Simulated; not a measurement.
## Molecular dynamics, with input and output: C$_{4}$H$_{12}$Si (part 1 of 3)

C$_{4}$H$_{12}$Si, SMILES CC[SiH2]CC, computed with RKS PBE-d3bjatm/6-31G*.

The geometry comes from this level: PBE0-D4/def2-TZVP. Figures and captions count atoms from 1; the log counts them from 0 in places.

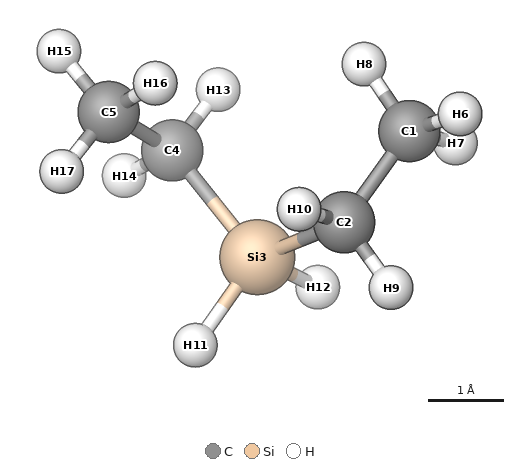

The structure as given in the input (ball-and-stick view, seen at a tilt; atoms are numbered from 1 in the order of the input).

## Input
```yaml
crystal:
  periodic: [false, false, false]
  atoms:
    - {symbol: C, position_ang: [0.158763, 0.702066, -2.019726]}
    - {symbol: C, position_ang: [0.973562, 0.973491, -0.758311]}
    - {symbol: Si, position_ang: [1.125391, -0.516558, 0.376664]}
    - {symbol: C, position_ang: [-0.558519, -1.164855, 0.901661]}
    - {symbol: C, position_ang: [-1.423903, -0.123013, 1.604808]}
    - {symbol: H, position_ang: [0.110240, 1.581265, -2.667465]}
    - {symbol: H, position_ang: [0.590847, -0.113366, -2.606254]}
    - {symbol: H, position_ang: [-0.869554, 0.418346, -1.779931]}
    - {symbol: H, position_ang: [1.985047, 1.301664, -1.021169]}
    - {symbol: H, position_ang: [0.531847, 1.799141, -0.189352]}
    - {symbol: H, position_ang: [1.906720, -0.135029, 1.590271]}
    - {symbol: H, position_ang: [1.873048, -1.599181, -0.328899]}
    - {symbol: H, position_ang: [-1.072771, -1.552144, 0.015050]}
    - {symbol: H, position_ang: [-0.398378, -2.030274, 1.553809]}
    - {symbol: H, position_ang: [-2.385329, -0.539116, 1.916945]}
    - {symbol: H, position_ang: [-1.635161, 0.729126, 0.953147]}
    - {symbol: H, position_ang: [-0.930548, 0.268038, 2.498854]}
basis:
  gaussian: {orbitals: "6-31G*"}
hamiltonian: {xc: {name: PBE}, dispersion: d3bjatm}
md: {timestep: 1 fs, n_steps: 30, ensemble: nve, temperature: 300, initial_velocities: maxwell_boltzmann, seed: 753}
```

Hardware: 4 threads of Arm Neoverse V2, 23 GiB of memory available, shared host.

Command:
```bash
dft run in.yaml --threads 4 --pin off --events-out ev --progress --plain --max-ram 11315MiB
```

## Output
```
Functional definition: PBE
  name "PBE"
  cite "Perdew, Burke & Ernzerhof, Phys. Rev. Lett. 77, 3865 (1996) doi:10.1103/PhysRevLett.77.3865"
  parent pbe
  parameter kappa = 0.804
  parameter beta = 0.06672455060314922
  exchange = pbe_x(kappa = kappa, mu = beta*pi^2/3)
  correlation = pbe_c(beta = beta)
1410 factors; their error is unknown
mean field evaluation 1: about -12196.5341 eV, gradient 7.6e1 eV
mean field evaluation 2: about -12175.5265 eV, gradient 1.1e2 eV
mean field evaluation 4: about -12210.7238 eV, gradient 3.2e0 eV
mean field evaluation 8: about -12210.7476 eV, gradient 3.2e-2 eV
mean field evaluation 16: about -12210.6403 eV, gradient 7.1e-5 eV
mean field -12210.64028945 eV, -448.7327539681 hartree, gradient 1.8e-5 eV, S^2 0.000000; 0 other end points of the search recorded, 0 dependent functions left out
the calculation of the forces begins
reference -12210.64031966 eV, -448.7327550782 hartree; 25, 25 occupied and 78, 78 virtual orbitals, 1410 factors
md step     0: t =     0.00 fs  T =   300.0 K  F+E_penalty+E_count = -12211.01480386 eV  E_kin = 0.581670 eV  conserved = -12210.43313386 eV  (27 SCF iters)
these checks for a lower state are left out or cut short: starts, cluster_reference, orbital_swaps, neighbouring_geometries, increment
1410 factors; their error is unknown
mean field -12210.59435486 eV, -448.7310659030 hartree, gradient 1.8e-5 eV, S^2 0.000000; 0 other end points of the search recorded, 0 dependent functions left out
the calculation of the forces begins
reference -12210.59438518 eV, -448.7310670173 hartree; 25, 25 occupied and 78, 78 virtual orbitals, 1410 factors
md step     1: t =     1.00 fs  T =   278.3 K  F+E_penalty+E_count = -12210.96852765 eV  E_kin = 0.539566 eV  conserved = -12210.42896130 eV  (29 SCF iters, 3 dispersion substeps)
[... from here on the SCF iterations and repeated set-up lines of each step are left out, up to the last step ...]
md step     2: t =     2.00 fs  T =   222.2 K  F+E_penalty+E_count = -12210.85391890 eV  E_kin = 0.430915 eV  conserved = -12210.42300388 eV  (29 SCF iters, 3 dispersion substeps)
md step     3: t =     3.00 fs  T =   173.8 K  F+E_penalty+E_count = -12210.75810971 eV  E_kin = 0.336933 eV  conserved = -12210.42117660 eV  (29 SCF iters, 3 dispersion substeps)
md step     4: t =     4.00 fs  T =   149.5 K  F+E_penalty+E_count = -12210.71244362 eV  E_kin = 0.289936 eV  conserved = -12210.42250770 eV  (29 SCF iters, 3 dispersion substeps)
md step     5: t =     5.00 fs  T =   141.1 K  F+E_penalty+E_count = -12210.69828443 eV  E_kin = 0.273639 eV  conserved = -12210.42464566 eV  (29 SCF iters, 3 dispersion substeps)
md step     6: t =     6.00 fs  T =   131.9 K  F+E_penalty+E_count = -12210.68219364 eV  E_kin = 0.255732 eV  conserved = -12210.42646118 eV  (29 SCF iters, 3 dispersion substeps)
md step     7: t =     7.00 fs  T =   111.3 K  F+E_penalty+E_count = -12210.64090492 eV  E_kin = 0.215728 eV  conserved = -12210.42517699 eV  (29 SCF iters, 3 dispersion substeps)
md step     8: t =     8.00 fs  T =    93.3 K  F+E_penalty+E_count = -12210.60117531 eV  E_kin = 0.180967 eV  conserved = -12210.42020811 eV  (29 SCF iters, 3 dispersion substeps)
md step     9: t =     9.00 fs  T =   110.2 K  F+E_penalty+E_count = -12210.63407361 eV  E_kin = 0.213715 eV  conserved = -12210.42035832 eV  (29 SCF iters, 3 dispersion substeps)
md step    10: t =    10.00 fs  T =   157.8 K  F+E_penalty+E_count = -12210.73401143 eV  E_kin = 0.306050 eV  conserved = -12210.42796127 eV  (29 SCF iters, 3 dispersion substeps)
md step    11: t =    11.00 fs  T =   187.6 K  F+E_penalty+E_count = -12210.79469804 eV  E_kin = 0.363825 eV  conserved = -12210.43087321 eV  (29 SCF iters, 3 dispersion substeps)
md step    12: t =    12.00 fs  T =   177.2 K  F+E_penalty+E_count = -12210.76975517 eV  E_kin = 0.343607 eV  conserved = -12210.42614841 eV  (29 SCF iters, 3 dispersion substeps)
md step    13: t =    13.00 fs  T =   154.3 K  F+E_penalty+E_count = -12210.72108811 eV  E_kin = 0.299105 eV  conserved = -12210.42198354 eV  (29 SCF iters, 3 dispersion substeps)
md step    14: t =    14.00 fs  T =   148.4 K  F+E_penalty+E_count = -12210.70998630 eV  E_kin = 0.287698 eV  conserved = -12210.42228830 eV  (29 SCF iters, 3 dispersion substeps)
md step    15: t =    15.00 fs  T =   160.4 K  F+E_penalty+E_count = -12210.73534160 eV  E_kin = 0.311000 eV  conserved = -12210.42434192 eV  (29 SCF iters, 3 dispersion substeps)
md step    16: t =    16.00 fs  T =   175.0 K  F+E_penalty+E_count = -12210.76553876 eV  E_kin = 0.339337 eV  conserved = -12210.42620166 eV  (29 SCF iters, 3 dispersion substeps)
md step    17: t =    17.00 fs  T =   176.8 K  F+E_penalty+E_count = -12210.77023202 eV  E_kin = 0.342726 eV  conserved = -12210.42750650 eV  (29 SCF iters, 3 dispersion substeps)
md step    18: t =    18.00 fs  T =   158.5 K  F+E_penalty+E_count = -12210.73338505 eV  E_kin = 0.307388 eV  conserved = -12210.42599727 eV  (29 SCF iters, 3 dispersion substeps)
md step    19: t =    19.00 fs  T =   136.2 K  F+E_penalty+E_count = -12210.68511742 eV  E_kin = 0.264167 eV  conserved = -12210.42095038 eV  (29 SCF iters, 3 dispersion substeps)
md step    20: t =    20.00 fs  T =   143.8 K  F+E_penalty+E_count = -12210.69903614 eV  E_kin = 0.278804 eV  conserved = -12210.42023217 eV  (29 SCF iters, 3 dispersion substeps)
md step    21: t =    21.00 fs  T =   183.2 K  F+E_penalty+E_count = -12210.78231410 eV  E_kin = 0.355243 eV  conserved = -12210.42707093 eV  (29 SCF iters, 3 dispersion substeps)
md step    22: t =    22.00 fs  T =   210.9 K  F+E_penalty+E_count = -12210.83951582 eV  E_kin = 0.408983 eV  conserved = -12210.43053294 eV  (29 SCF iters, 3 dispersion substeps)
md step    23: t =    23.00 fs  T =   201.3 K  F+E_penalty+E_count = -12210.81714494 eV  E_kin = 0.390358 eV  conserved = -12210.42678693 eV  (29 SCF iters, 3 dispersion substeps)
md step    24: t =    24.00 fs  T =   175.0 K  F+E_penalty+E_count = -12210.76242082 eV  E_kin = 0.339243 eV  conserved = -12210.42317803 eV  (29 SCF iters, 3 dispersion substeps)
md step    25: t =    25.00 fs  T =   157.2 K  F+E_penalty+E_count = -12210.72797912 eV  E_kin = 0.304760 eV  conserved = -12210.42321868 eV  (29 SCF iters, 3 dispersion substeps)
md step    26: t =    26.00 fs  T =   150.9 K  F+E_penalty+E_count = -12210.71679480 eV  E_kin = 0.292520 eV  conserved = -12210.42427453 eV  (29 SCF iters, 3 dispersion substeps)
md step    27: t =    27.00 fs  T =   148.3 K  F+E_penalty+E_count = -12210.71267949 eV  E_kin = 0.287631 eV  conserved = -12210.42504845 eV  (29 SCF iters, 3 dispersion substeps)
md step    28: t =    28.00 fs  T =   142.5 K  F+E_penalty+E_count = -12210.70220897 eV  E_kin = 0.276325 eV  conserved = -12210.42588380 eV  (29 SCF iters, 3 dispersion substeps)
md step    29: t =    29.00 fs  T =   129.7 K  F+E_penalty+E_count = -12210.67650536 eV  E_kin = 0.251556 eV  conserved = -12210.42494900 eV  (29 SCF iters, 3 dispersion substeps)
these checks for a lower state are left out or cut short: starts, cluster_reference, orbital_swaps, neighbouring_geometries, increment
1410 factors; their error is unknown
mean field -12210.28658780 eV, -448.7197556722 hartree, gradient 2.1e-5 eV, S^2 0.000000; 0 other end points of the search recorded, 0 dependent functions left out
the calculation of the forces begins
reference -12210.28661847 eV, -448.7197567993 hartree; 25, 25 occupied and 78, 78 virtual orbitals, 1410 factors
1410 factors; their error is unknown
mean field evaluation 256: about -12210.3901 eV, gradient 1.6e0 eV
mean field -12210.28658780 eV, -448.7197556722 hartree, gradient 3.7e-5 eV, S^2 0.000000; 1 other end points of the search recorded, 0 dependent functions left out
the calculation of the forces begins
reference -12210.28661847 eV, -448.7197567993 hartree; 25, 25 occupied and 78, 78 virtual orbitals, 1410 factors
md step    30: t =    30.00 fs  T =   121.4 K  F+E_penalty+E_count = -12210.65661542 eV  E_kin = 0.235348 eV  conserved = -12210.42126698 eV  (30 SCF iters, 3 dispersion substeps)
```

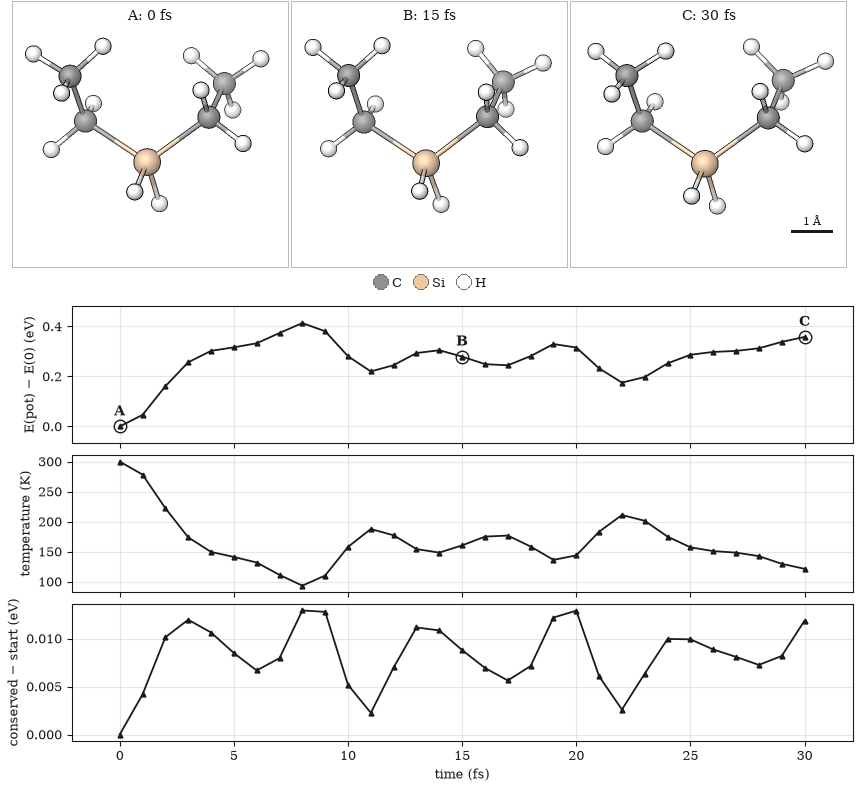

Frames of the molecular dynamics (ball-and-stick, seen at a tilt) above the curves, on which the letters mark them. The trajectory kept here has 31 frames over 30 fs. The temperature starts at 300 K, ranges from 93 to 300 K and averages 161 K over the second half. The potential energy ends 0.358 eV above its first value. The conserved quantity stays within 0.013 eV. After an unweighted best fit of the last frame on the first, the root-mean-square displacement is 0.17 Å, and H8 has moved furthest (0.33 Å).

```
Total energy: -12210.65664609 eV, -448.7333550635 hartree
Atom 0 at     0.106302     0.744451    -2.060842 Å, force    -0.644172    -0.079256     0.235995 eV/Å
Atom 1 at     0.996492     0.958548    -0.804109 Å, force     0.777296     0.811838    -0.231012 eV/Å
Atom 2 at     1.166180    -0.511935     0.417244 Å, force    -0.755857    -0.498986    -0.708449 eV/Å
Atom 3 at    -0.578457    -1.185047     0.914764 Å, force     0.824059     0.699293     0.116103 eV/Å
Atom 4 at    -1.458169    -0.146662     1.601005 Å, force     1.663566     1.387811    -1.928448 eV/Å
Atom 5 at     0.200828     1.509810    -2.889858 Å, force     0.025748    -0.273090     0.941665 eV/Å
Atom 6 at     0.284828    -0.231201    -2.561019 Å, force    -0.029164     0.085573     0.248276 eV/Å
Atom 7 at    -0.954267     0.753405    -1.672303 Å, force     0.528525    -0.083848    -0.696028 eV/Å
Atom 8 at     2.029793     1.321475    -1.104336 Å, force    -0.681173    -0.414375     0.287077 eV/Å
Atom 9 at     0.574036     1.797545    -0.204739 Å, force     0.092785    -0.042463    -0.209078 eV/Å
Atom 10 at     1.970691    -0.220622     1.612569 Å, force     0.272552     0.435642     0.512295 eV/Å
Atom 11 at     1.933444    -1.590663    -0.273473 Å, force     0.060152    -0.235918    -0.153821 eV/Å
Atom 12 at    -1.055059    -1.449388    -0.028238 Å, force    -0.190717    -0.690659    -0.308250 eV/Å
Atom 13 at    -0.499015    -2.014198     1.624588 Å, force     0.160514    -0.673681    -0.345614 eV/Å
Atom 14 at    -2.420608    -0.543010     1.733353 Å, force    -1.974293    -0.395147     0.221588 eV/Å
Atom 15 at    -1.462376     0.781724     0.936414 Å, force    -0.426074    -0.632344     0.950093 eV/Å
Atom 16 at    -1.034995     0.080187     2.556236 Å, force     0.296254     0.599609     1.067606 eV/Å
Dipole moment:    -0.152965     0.089673    -0.024512 e Å
```

## Trajectory as extended XYZ (Å, eV, eV/Å), 28 of the 31 frames kept, from step=0 to step=30
```
17
Properties=species:S:1:pos:R:3:forces:R:3 step=0 time_fs=0.0 energy=-12211.01480 temperature=300.0
C     0.1588    0.7021   -2.0197    0.0299  -0.0001   0.0439
C     0.9736    0.9735   -0.7583    0.0102  -0.0109  -0.0189
Si    1.1254   -0.5166    0.3767    0.0897  -0.0411   0.0298
C    -0.5585   -1.1649    0.9017    0.0032   0.0047   0.0234
C    -1.4239   -0.1230    1.6048    0.0376  -0.0308  -0.0215
H     0.1102    1.5813   -2.6675   -0.0235   0.3017  -0.2320
H     0.5908   -0.1134   -2.6063    0.1383  -0.2689  -0.2026
H    -0.8696    0.4183   -1.7799   -0.3508  -0.0964   0.0781
H     1.9850    1.3017   -1.0212    0.3199   0.1266  -0.0948
H     0.5318    1.7991   -0.1894   -0.1431   0.2725   0.1785
H     1.9067   -0.1350    1.5903    0.1454   0.0498   0.2055
H     1.8730   -1.5992   -0.3289    0.1436  -0.1823  -0.1095
H    -1.0728   -1.5521    0.0150   -0.1729  -0.1275  -0.2835
H    -0.3984   -2.0303    1.5538    0.0289  -0.2866   0.2107
H    -2.3853   -0.5391    1.9169   -0.3383  -0.1358   0.1118
H    -1.6352    0.7291    0.9531   -0.0742   0.2913  -0.2194
H    -0.9305    0.2680    2.4989    0.1560   0.1340   0.3004
17
Properties=species:S:1:pos:R:3:forces:R:3 step=1 time_fs=1.0 energy=-12210.96853 temperature=278.3
C     0.1570    0.7013   -2.0182    0.3609  -0.1140   0.0959
C     0.9706    0.9722   -0.7547   -0.1699  -0.0572  -0.1502
Si    1.1257   -0.5178    0.3767    0.3510   0.1373   0.3019
C    -0.5538   -1.1691    0.8991   -0.3469   0.0103   0.0662
C    -1.4284   -0.1173    1.6060   -0.1862  -0.9692   0.9810
H     0.1359    1.5722   -2.6604   -0.0884   0.6409  -0.4381
H     0.5911   -0.1065   -2.6158    0.1011  -0.3258  -0.0936
H    -0.8676    0.4381   -1.7906   -0.7057  -0.2228   0.1270
H     1.9673    1.2898   -1.0508    0.6418   0.1648  -0.0583
H     0.5513    1.8200   -0.2007   -0.1842   0.2033   0.2026
H     1.9209   -0.1036    1.5960   -0.0336  -0.1047  -0.0502
H     1.8740   -1.5989   -0.3357    0.1324  -0.1422  -0.0724
H    -1.0722   -1.5329   -0.0125    0.0411  -0.1117   0.1640
H    -0.3955   -2.0298    1.5683   -0.0511  -0.1994  -0.0582
H    -2.4202   -0.5622    1.9229    0.6788   0.4215  -0.2282
H    -1.6122    0.7122    0.9451   -0.2983   0.7805  -0.4508
H    -0.9223    0.2716    2.5238   -0.2429  -0.1114  -0.3386
17
Properties=species:S:1:pos:R:3:forces:R:3 step=2 time_fs=2.0 energy=-12210.85392 temperature=222.2
C     0.1555    0.7005   -2.0166    0.4844  -0.1517   0.0001
C     0.9675    0.9709   -0.7512   -0.1828   0.0634  -0.2675
Si    1.1262   -0.5190    0.3768    0.6043   0.2810   0.5238
C    -0.5493   -1.1734    0.8965   -0.6517   0.0005   0.1375
C    -1.4331   -0.1123    1.6079   -0.2420  -1.5378   1.5187
H     0.1608    1.5693   -2.6576   -0.1411   0.7484  -0.4847
H     0.5923   -0.1027   -2.6262    0.0199  -0.3007   0.0632
H    -0.8725    0.4557   -1.8000   -0.8139  -0.2712   0.1153
H     1.9557    1.2795   -1.0809    0.7328   0.1344   0.0374
H     0.5691    1.8427   -0.2100   -0.1690   0.0325   0.1582
H     1.9348   -0.0732    1.6013   -0.1936  -0.2535  -0.2715
H     1.8762   -1.5999   -0.3431    0.1031  -0.0784  -0.0208
H    -1.0712   -1.5146   -0.0385    0.2242  -0.1159   0.5668
H    -0.3931   -2.0313    1.5823   -0.1252  -0.0855  -0.3307
H    -2.4485   -0.5812    1.9266    1.3240   0.8156  -0.4455
H    -1.5921    0.7027    0.9326   -0.4365   0.9913  -0.4865
H    -0.9164    0.2740    2.5454   -0.5369  -0.2722  -0.8139
```

Cost: the run behind this (17 atoms in its input) took 40 s (wall time) on 4 threads of Arm Neoverse V2. The machine was shared with other jobs. The program was a development build.
